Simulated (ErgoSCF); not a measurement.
# HNC (hydrogen isocyanide) at B3LYP/6-31G(d) (spherical functions)

Aim: the vertical ionisation energy of HNC (hydrogen isocyanide) at B3LYP/6-31G* (spherical functions), from 2 runs. 

The results are computed with ErgoSCF 3.8.

9 further runs of the same task are left out: 2 that didn't finish, 7 set aside as unsound or not needed.

**Measured values to compare with.**

NIST CCCBDB quotes, for the gas: dipole moment 3.05 D.

How close the calculation comes is told below.

### Step 1. The molecule

HNC has 3 atoms, charge 0, and is taken as a singlet. As SMILES, `[C-]#[NH+]`. The coordinates come from a PBE0-D4/def2-TZVP relaxation.

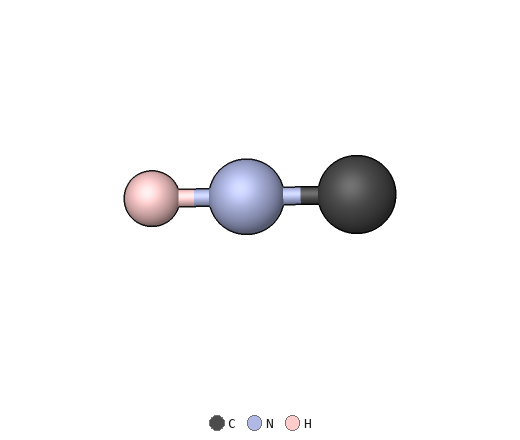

Viewed from a chosen angle; carbon dark grey, nitrogen light blue, hydrogen pink.

### Step 2. A single-point energy at B3LYP/6-31G(d) (spherical functions)

File run.inp:

```
# B3LYP-G on CHN
set_nthreads(1)
molecule_inline Angstrom
C     -0.623470     0.883520    -0.241540
N      0.031410    -0.044070     0.012200
H      0.592060    -0.839450     0.229340
EOF
XC.radint = 1e-11
scf.use_diagonalization = 1
XC.sparse_mode = 0
basis = "6-31G*"
tmpdir = "."
scf.max_number_of_iterations = 120
XC.angint = 41
scf.convergence_threshold = 1e-06
scf.output_mulliken_pop = 1
run "B3LYP-G"
```

The basis set 6-31G* is read from a file made from the Basis Set Exchange's data (not shown).

The run is started by

```console
ergo run.inp
```

Standard output:

```text
[...]
INDF Weighted mixed functional:
[...]
INSC Energy   1 =        -40.83476541233
[...]
INDE E_LUMO =          0.03155168660
[...]
INSC Energy  27 =        -93.39308019164  ( diff     -0.000000000004292 )
[...]
RESC CONVERGED after  27 iterations.
RESC FINAL ENERGY:        -93.39308019164
[...]
INSC SCF: dipole_moment_x [atomic units] =       0.65903363
INSC SCF: dipole_moment_y [atomic units] =      -0.93449856
INSC SCF: dipole_moment_z [atomic units] =       0.25527644
[...]
```

It took 4.8 s on 1 thread of Arm Neoverse V1, shared host; peak memory 0.26 GiB.

### Step 3. The doublet cation

File job.ego:

```
set_nthreads("env")
molecule_inline Angstrom
C  -0.623470 0.883520 -0.241540
N  0.031410 -0.044070 0.012200
H  0.592060 -0.839450 0.229340
EOF
charge = 1
scf.output_mulliken_pop = 1
spin_polarization = 1
tmpdir = "."
scf.use_diagonalization = 1
scf.convergence_threshold = 1e-06
scf.max_number_of_iterations = 120
XC.angint = 41
basis = "6-31G*"
XC.sparse_mode = 0
XC.radint = 1e-11
run "B3LYP-G"
```

The basis set 6-31G* is read from a file made from the Basis Set Exchange's data (not shown).

The run is started by

```console
ergo job.ego
```

Standard output:

```text
[...]
INDF Weighted mixed functional:
[...]
INSC Energy   1 =        -39.23363540520
[...]
INDE E_LUMO =         -0.55795717356
[...]
INSC Energy  22 =        -92.95239591213  ( diff     -0.000000000041098 )
[...]
RESC CONVERGED after  22 iterations.
RESC FINAL ENERGY:        -92.95239591213
RESC FINAL <S2> =          0.77828436466
[...]
INSC SCF: dipole_moment_x [atomic units] =      -0.33510404
INSC SCF: dipole_moment_y [atomic units] =       0.47460439
INSC SCF: dipole_moment_z [atomic units] =      -0.12985301
[...]
```

It took 6 s on 1 thread of Arm Neoverse V1, shared host; peak memory 0.26 GiB.

### Step 4. Summary of results

At B3LYP/6-31G* (spherical functions):

| quantity | value |
| --- | --- |
| singlet HNC: total energy | -93.39308 Eh |
| singlet HNC: dipole moment | 2.98 D |
| doublet cation: total energy | -92.95240 Eh |
| doublet cation: ⟨S²⟩ | 0.778 |
| vertical ionisation energy (to the doublet cation) | 11.992 eV |

**Reading.** The vertical ionisation energy comes to 11.99 eV (277 kcal/mol). At B3LYP/6-31G*: The measured dipole moment is 3.05 D (NIST CCCBDB); the computed value is 0.07 D (2.4 %) too low.
